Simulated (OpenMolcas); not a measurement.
## Multiconfigurational calculation, with input and output: Cr³⁺

- system: Cr³⁺, among 4 point charges of −2 e at 1.97 Å, tetrahedron (Td), whose field is part of the energies.
- method: state-averaged CASSCF, active space 3 electrons in the shell 3d, basis ANO-RCC-VDZP, DKH2 scalar Hamiltonian, spin-orbit coupling by RASSI with atomic mean-field integrals (OpenMolcas)

Key numbers:

| quantity | value |
| --- | --- |
| outcome | converged |
| energy of the lowest spin-free term | −1054.21879 hartree |
| energy of the lowest spin-orbit level | −1054.22025 hartree |
| largest spread among components of a term | 0.0 cm⁻¹ |
| hardware | 1 thread of Arm Neoverse V1, 24 GiB of memory available, shared host |
| wall time | 10 s |

Remarks:

Without dynamic correlation the splittings between terms come out too large, often by 20 to 50 %. To bear in mind: point charges lack covalency, field too small at true ligand charges.

Input:
```
&GATEWAY
Coord
1

Cr 0.0 0.0 0.0
Basis=ANO-RCC-VDZP
Group=NoSym
NoMove
AngMom=0.0 0.0 0.0
AMFI
XField
4 Angstrom 0
1.137380 1.137380 1.137380 -2.000000
1.137380 -1.137380 -1.137380 -2.000000
-1.137380 1.137380 -1.137380 -2.000000
-1.137380 -1.137380 1.137380 -2.000000
&SEWARD
&RASSCF
FileOrb=start.orb
Symmetry=1
Spin=4
nActEl=3 0 0
Inactive=9
Ras2=5
CIRoot=10 10 1
SDav=10
CIMx=300
Iter=120 100
PrWF=0.3
OrbListing=Nothing
MaxOrb=0
>>> COPY $Project.JobIph JOB001
&RASSCF
FileOrb=start.orb
Symmetry=1
Spin=2
nActEl=3 0 0
Inactive=9
Ras2=5
CIRoot=40 40 1
SDav=40
CIMx=300
Iter=120 100
PrWF=0.3
OrbListing=Nothing
MaxOrb=0
>>> COPY $Project.JobIph JOB002
&RASSI
NrOfJobIphs=2 10 40
1 2 3 4 5 6 7 8 9 10
1 2 3 4 5 6 7 8 9 10 11 12 13 14 15 16 17 18 19 20 21 22 23 24 25 26 27
28 29 30 31 32 33 34 35 36 37 38 39 40
IphNames
JOB001
JOB002
EJob
SpinOrbit
DIPRint=1.0
SOCoupling=1000.0
Subsets=2
Property=9
'ANGMOM' 1 'ANGMOM' 2 'ANGMOM' 3 'MLTPL  1' 1 'MLTPL  1' 2 'MLTPL  1' 3
'AMFI' 1 'AMFI' 2 'AMFI' 3
SOProperty=3
'ANGMOM' 1 'ANGMOM' 2 'ANGMOM' 3
```

The file start.orb holds starting orbitals from an earlier step. A driver script formed the levels outside the program, from RASSI's spin-orbit matrix and the active-space energies, averaged over the components of each term or state.

Run as:
```bash
OMP_NUM_THREADS=1 MOLCAS_MEM=1689 MOLCAS_PROJECT=a pymolcas a.inp > a.log  # once for each step of the input, in one work folder
```

Log (extracts):
```
--- SEWARD ---
Basis set label: CR.ANO-RCC...5S4P2D1F.

      Electronic valence basis set:
      ------------------
      Associated Effective Charge  24.000000 au
      Associated Actual Charge     24.000000 au
      Nuclear Model: Point charge

      Shell  nPrim  nBasis  Cartesian Spherical Contaminant
         s      21       5        X
         p      15       4        X
         d      10       2                 X
         f       6       1                 X
                  Relativistic Douglas-Kroll-Hess integrals:
                    - DKH order of Hamiltonian: 2
                    - DKH order of Properties : 0
                  Atomic mean-field integrals
--- RASSCF ---
Wave function specifications:
      -----------------------------

      Number of closed shell electrons          18
      Number of electrons in active shells       3
      Max number of holes in RAS1 space          0
      Max nr of electrons in RAS3 space          0
      Number of inactive orbitals                9
      Number of active orbitals                  5
      Number of secondary orbitals              20
      Spin quantum number                      1.5
      State symmetry                             1
Orbital specifications:
      -----------------------

      Symmetry species                           1
                                                 a
      Frozen orbitals                            0
      Inactive orbitals                          9
      Active orbitals                            5
      RAS1 orbitals                              0
      RAS2 orbitals                              5
      RAS3 orbitals                              0
      Secondary orbitals                        20
      Deleted orbitals                           0
      Number of basis functions                 34
      Number of CSFs                            10
      Number of root(s) required                10
      Iter CI   SX   CI       RASSCF       Energy    max ROT     max BLB   max BLB  Level Ln srch  Step   QN
          iter iter root      energy       change     param      element    value   shift minimum  type update
 Nr of preliminary CI iterations:   1
      Total energies have been shifted. Add                -1000.00 au
        1   1    7    0   -53.94118571    0.00E+00  -2.16E-01*   8  21 1 -3.81E-01*  0.07   0.00    SX    NO
        2   1    8    0   -54.16705692   -2.26E-01*  4.83E-02    9  22 1  2.10E-01*  0.36   0.00    SX    NO
        3   1    7    0   -54.18728825   -2.02E-02* -2.35E-02    7  20 1 -4.48E-02*  0.25   0.00    SX    NO
        4   1    7    0   -54.18929719   -2.01E-03* -7.77E-03    9  22 1  2.32E-02*  0.29   0.00    SX    NO
        5   1    7    0   -54.18961312   -3.16E-04*  2.38E-03    7  20 1 -7.90E-03*  0.28   0.73    QN   YES
        6   1    5    0   -54.18966698   -5.39E-05*  7.88E-05    9  10 1  1.88E-04*  0.28   1.01    QN   YES
        7   1    5    0   -54.18966706   -7.88E-08*  2.73E-05    9  10 1  6.94E-05   0.28   1.37    QN   YES
        8   1    4    0   -54.18966707   -7.89E-09  -2.43E-06    9  10 1  6.97E-06   0.28   1.04    QN   YES
      Convergence after  8 iterations
        9   1    4    0   -54.18966707   -1.03E-10  -2.43E-06    6  16 1 -1.69E-06   0.28   1.04    QN   YES
      Natural orbitals and occupation numbers for root  1
      sym 1:   0.167402   0.167402   0.832598   0.832598   1.000000
      Natural orbitals and occupation numbers for root  2
      sym 1:   0.091473   0.908527   1.000000   0.091473   0.908527
      Natural orbitals and occupation numbers for root  3
      sym 1:   0.908385   0.091615   0.908385   0.091615   1.000000
::    RASSCF root number  1 Total energy:  -1054.21879390
::    RASSCF root number  2 Total energy:  -1054.21879390
::    RASSCF root number  3 Total energy:  -1054.21879390
::    RASSCF root number  4 Total energy:  -1054.21148985
::    RASSCF root number  5 Total energy:  -1054.21148985
::    RASSCF root number  6 Total energy:  -1054.21148985
::    RASSCF root number  7 Total energy:  -1054.20250716
::    RASSCF root number  8 Total energy:  -1054.13443741
::    RASSCF root number  9 Total energy:  -1054.13443741
::    RASSCF root number 10 Total energy:  -1054.13443741
--- RASSCF ---
Wave function specifications:
      -----------------------------

      Number of closed shell electrons          18
      Number of electrons in active shells       3
      Max number of holes in RAS1 space          0
      Max nr of electrons in RAS3 space          0
      Number of inactive orbitals                9
      Number of active orbitals                  5
      Number of secondary orbitals              20
      Spin quantum number                      0.5
      State symmetry                             1
Orbital specifications:
      -----------------------

      Symmetry species                           1
                                                 a
      Frozen orbitals                            0
      Inactive orbitals                          9
      Active orbitals                            5
      RAS1 orbitals                              0
      RAS2 orbitals                              5
      RAS3 orbitals                              0
      Secondary orbitals                        20
      Deleted orbitals                           0
      Number of basis functions                 34
      Number of CSFs                            40
      Number of root(s) required                40
      Iter CI   SX   CI       RASSCF       Energy    max ROT     max BLB   max BLB  Level Ln srch  Step   QN
          iter iter root      energy       change     param      element    value   shift minimum  type update
 Nr of preliminary CI iterations:   1
      Total energies have been shifted. Add                -1000.00 au
        1   1    6    0   -54.07498941    0.00E+00  -1.69E-02   10  23 1 -1.38E-02*  0.28   0.00    SX    NO
        2   1    7    0   -54.07607149   -1.08E-03* -2.09E-03    7  20 1 -1.51E-02*  0.26   0.00    SX    NO
        3   1    6    0   -54.07616956   -9.81E-05*  1.89E-03    7  20 1  2.84E-03*  0.26   0.00    SX    NO
        4   1    6    0   -54.07618198   -1.24E-05*  5.25E-04    7  20 1 -1.84E-03*  0.26   0.00    SX    NO
        5   1    6    0   -54.07618380   -1.82E-06*  1.89E-04    7  20 1  5.90E-04*  0.26   0.72    QN   YES
        6   1    4    0   -54.07618414   -3.41E-07*  1.04E-05    6  16 1 -2.32E-05   0.26   1.01    QN   YES
        7   1    4    0   -54.07618414   -1.14E-09   2.24E-06    6  16 1 -6.40E-06   0.26   1.27    QN   YES
      Convergence after  7 iterations
        8   1    4    0   -54.07618414   -6.32E-11   2.24E-06    7  13 1  3.29E-07   0.26   1.27    QN   YES
      Natural orbitals and occupation numbers for root  1
      sym 1:   0.220522   0.222713   1.428285   0.830186   0.298294
      Natural orbitals and occupation numbers for root  2
      sym 1:   0.273831   0.196059   1.428285   0.830186   0.271639
      Natural orbitals and occupation numbers for root  3
      sym 1:   0.456331   0.414590   0.914383   0.573044   0.641651
::    RASSCF root number  1 Total energy:  -1054.13849069
::    RASSCF root number  2 Total energy:  -1054.13849069
::    RASSCF root number  3 Total energy:  -1054.13602464
::    RASSCF root number  4 Total energy:  -1054.13602464
::    RASSCF root number  5 Total energy:  -1054.13602464
::    RASSCF root number  6 Total energy:  -1054.13441476
::    RASSCF root number  7 Total energy:  -1054.13441476
::    RASSCF root number  8 Total energy:  -1054.13441476
::    RASSCF root number  9 Total energy:  -1054.13155118
::    RASSCF root number 10 Total energy:  -1054.11167064
::    RASSCF root number 11 Total energy:  -1054.11167064
::    RASSCF root number 12 Total energy:  -1054.11167064
::    RASSCF root number 13 Total energy:  -1054.10872030
::    RASSCF root number 14 Total energy:  -1054.10872030
::    RASSCF root number 15 Total energy:  -1054.10872030
::    RASSCF root number 16 Total energy:  -1054.10830859
::    RASSCF root number 17 Total energy:  -1054.10830859
::    RASSCF root number 18 Total energy:  -1054.10830859
::    RASSCF root number 19 Total energy:  -1054.10639090
::    RASSCF root number 20 Total energy:  -1054.10639090
::    RASSCF root number 21 Total energy:  -1054.10100959
::    RASSCF root number 22 Total energy:  -1054.10100959
::    RASSCF root number 23 Total energy:  -1054.10100959
::    RASSCF root number 24 Total energy:  -1054.09722290
::    RASSCF root number 25 Total energy:  -1054.09722290
::    RASSCF root number 26 Total energy:  -1054.09539685
::    RASSCF root number 27 Total energy:  -1054.09539685
::    RASSCF root number 28 Total energy:  -1054.09539685
::    RASSCF root number 29 Total energy:  -1054.03105212
::    RASSCF root number 30 Total energy:  -1054.03105212
--- RASSI ---
SPIN-FREE ENERGIES:
  (Shifted by EMIN (a.u.) =      -1054.2187939038)

 SF State       Relative EMIN(au)   Rel lowest level(eV)    D:o, cm**(-1)      L_eff

     1             0.0000000000        0.0000000000              0.0000         3.0
     2             0.0000000000        0.0000000000              0.0000         3.0
     3             0.0000000000        0.0000000000              0.0000         3.0
     4             0.0073040497        0.1987533171           1603.0536         3.0
     5             0.0073040497        0.1987533171           1603.0536         3.0
     6             0.0073040497        0.1987533171           1603.0536         3.0
     7             0.0162867476        0.4431849796           3574.5279         3.0
    11             0.0803032146        2.1851617891          17624.5184         4.0
    12             0.0803032146        2.1851617891          17624.5184         4.0
    13             0.0827692615        2.2522663451          18165.7532         4.0
    14             0.0827692615        2.2522663451          18165.7532         4.0
    15             0.0827692615        2.2522663451          18165.7532         4.0
    10             0.0843564917        2.2954570770          18514.1099         1.0
     8             0.0843564917        2.2954570770          18514.1099         1.0
     9             0.0843564917        2.2954570770          18514.1099         1.0
    16             0.0843791478        2.2960735807          18519.0823         4.1
    17             0.0843791478        2.2960735807          18519.0823         4.1
    18             0.0843791478        2.2960735807          18519.0823         4.1
    19             0.0872427217        2.3739953984          19147.5642         4.0
    20             0.1071232619        2.9149724542          23510.8384         3.0
    21             0.1071232619        2.9149724542          23510.8384         3.0
    22             0.1071232619        2.9149724542          23510.8384         3.0
    23             0.1100736042        2.9952553597          24158.3637         4.9
    24             0.1100736042        2.9952553597          24158.3637         4.9
    25             0.1100736042        2.9952553597          24158.3637         4.9
    26             0.1104853098        3.0064584385          24248.7226         4.7
    27             0.1104853098        3.0064584385          24248.7226         4.7
    28             0.1104853098        3.0064584385          24248.7226         4.7
    29             0.1124029992        3.0586414256          24669.6068         4.9
    30             0.1124029992        3.0586414256          24669.6068         4.9
    31             0.1177843172        3.2050745487          25850.6696         4.0
    32             0.1177843172        3.2050745487          25850.6696         4.0
    33             0.1177843172        3.2050745487          25850.6696         4.0
    34             0.1215710013        3.3081154731          26681.7507         2.2
    35             0.1215710013        3.3081154731          26681.7507         2.2
    36             0.1233970544        3.3578049080          27082.5230         2.6
    37             0.1233970544        3.3578049080          27082.5230         2.6
    38             0.1233970544        3.3578049080          27082.5230         2.6
    39             0.1877417794        5.1087140728          41204.5578         3.0
    40             0.1877417794        5.1087140728          41204.5578         3.0
Eigenvalues of complex Hamiltonian:
   -----------------------------------
  (Shifted by EMIN (a.u.) =      -1054.2187939038)

 SO State       Relative EMIN(au)   Rel lowest level(eV)    D:o, cm**(-1)     J-value

     1            -0.0014551710        0.0000000000              0.0000         2.0
     2            -0.0014551710        0.0000000000              0.0000         1.9
     3            -0.0014551710        0.0000000000              0.0000         1.8
     4            -0.0014551710        0.0000000000              0.0000         1.7
     5            -0.0011114726        0.0093525103             75.4331         2.2
     6            -0.0011114726        0.0093525103             75.4331         2.2
     7             0.0003911784        0.0502417286            405.2269         3.1
     8             0.0003911784        0.0502417286            405.2269         3.1
     9             0.0003911784        0.0502417286            405.2269         2.6
    10             0.0003911784        0.0502417286            405.2269         2.6
    11             0.0015503333        0.0817839394            659.6320         3.4
    12             0.0015503333        0.0817839394            659.6320         3.4
    13             0.0067900826        0.2243647811           1809.6240         2.6
    14             0.0067900826        0.2243647811           1809.6240         2.6
    15             0.0069290598        0.2281465429           1840.1260         2.6
    16             0.0069290598        0.2281465429           1840.1260         2.6
    17             0.0069290598        0.2281465429           1840.1260         2.5
    18             0.0069290598        0.2281465429           1840.1260         2.6
    19             0.0077084387        0.2493545236           2011.1799         3.0
    20             0.0077084387        0.2493545236           2011.1799         3.0
    21             0.0080037212        0.2573895696           2075.9869         2.9
    22             0.0080037212        0.2573895696           2075.9869         2.9
    23             0.0080037212        0.2573895696           2075.9869         3.6
    24             0.0080037212        0.2573895696           2075.9869         3.5
    25             0.0165636162        0.4903161797           3954.6667         2.8
    26             0.0165636162        0.4903161797           3954.6667         3.3
    27             0.0165636162        0.4903161797           3954.6667         3.3
    28             0.0165636162        0.4903161797           3954.6667         2.8
    29             0.0799395381        2.2148628691          17864.0738         3.3
    30             0.0799395381        2.2148628691          17864.0738         3.3
    31             0.0799395381        2.2148628691          17864.0738         2.9
    32             0.0799395381        2.2148628691          17864.0738         2.9
    33             0.0817730558        2.2647554287          18266.4844         2.8
    34             0.0817730558        2.2647554287          18266.4844         2.8
    35             0.0831200565        2.3014091832          18562.1169         0.4
    36             0.0831200565        2.3014091832          18562.1169         0.4
    37             0.0832372366        2.3045978159          18587.8349         3.4
    38             0.0832372366        2.3045978159          18587.8349         3.4
    39             0.0832372366        2.3045978159          18587.8349         3.6
    40             0.0832372366        2.3045978159          18587.8349         3.6
    41             0.0836289982        2.3152581934          18673.8167         1.2
Weights of the five most important spin-orbit-free states for each spin-orbit state.

 SO State  Total energy (au)           Spin-free states, spin, and weights
 -------------------------------------------------------------------------------------------------------
    1        -0.001455       3 1.5  0.5265    2 1.5  0.3265    1 1.5  0.1030    4 1.5  0.0158    6 1.5  0.0153
    2        -0.001455       2 1.5  0.3727    3 1.5  0.3485    1 1.5  0.2347    6 1.5  0.0147    4 1.5  0.0144
    3        -0.001455       1 1.5  0.4138    3 1.5  0.2802    2 1.5  0.2620    4 1.5  0.0161    6 1.5  0.0152
    4        -0.001455       1 1.5  0.5231    2 1.5  0.3134    3 1.5  0.1194    5 1.5  0.0193    6 1.5  0.0125
    5        -0.001111       3 1.5  0.3301    1 1.5  0.3301    2 1.5  0.3301    6 1.5  0.0031    4 1.5  0.0031
    6        -0.001111       2 1.5  0.3301    3 1.5  0.3301    1 1.5  0.3301    6 1.5  0.0031    5 1.5  0.0031
    7         0.000391       3 1.5  0.5539    1 1.5  0.2502    2 1.5  0.1618    6 1.5  0.0131    4 1.5  0.0107
    8         0.000391       3 1.5  0.4955    1 1.5  0.3459    2 1.5  0.1245    6 1.5  0.0137    4 1.5  0.0101
    9         0.000391       2 1.5  0.4650    1 1.5  0.3887    3 1.5  0.1122    5 1.5  0.0126    4 1.5  0.0118
   10         0.000391       2 1.5  0.5366    1 1.5  0.3030    3 1.5  0.1264    5 1.5  0.0126    4 1.5  0.0122
   11         0.001550       2 1.5  0.3282    3 1.5  0.3282    1 1.5  0.3282    4 1.5  0.0049    6 1.5  0.0049
   12         0.001550       2 1.5  0.3282    1 1.5  0.3282    3 1.5  0.3282    4 1.5  0.0049    5 1.5  0.0049
```

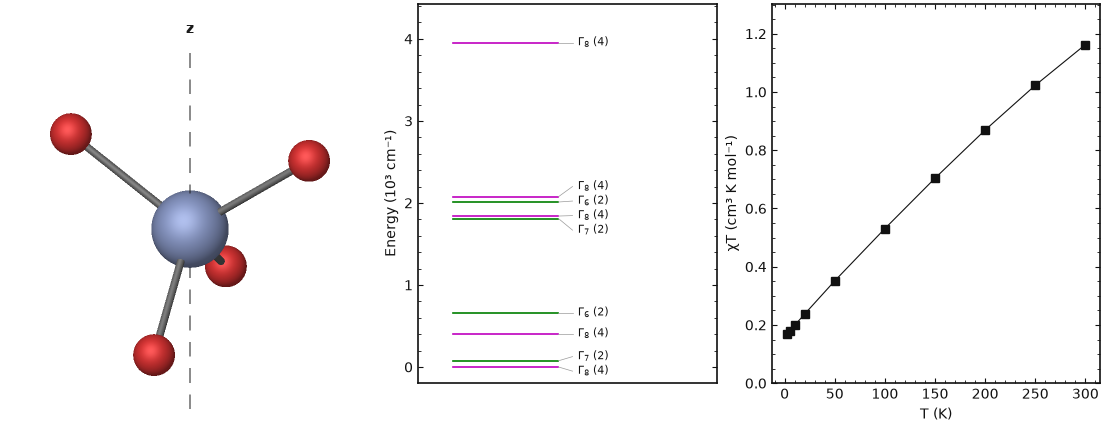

*Cr³⁺ (3d³) among 4 point charges of −2 e at 1.97 Å, arranged as: tetrahedron (Td), with its levels and susceptibility. Labels give the representation in O, Td, D4 or D3 as the site allows (double group for half-integer spin) where it could be assigned and, in brackets, the degeneracy; spin-free states, where drawn, share the zero of the spin-orbit levels. Powder susceptibility by Van Vleck's formula.*

The ground level is Γ₈, 4-fold degenerate, 100 % from states of spin multiplicity 4. The next level lies at 75 cm⁻¹ (Γ₇). χT is 0.168 cm³ K mol⁻¹ at 2 K and 1.16 at 300 K, an effective moment of 3.05 μB.
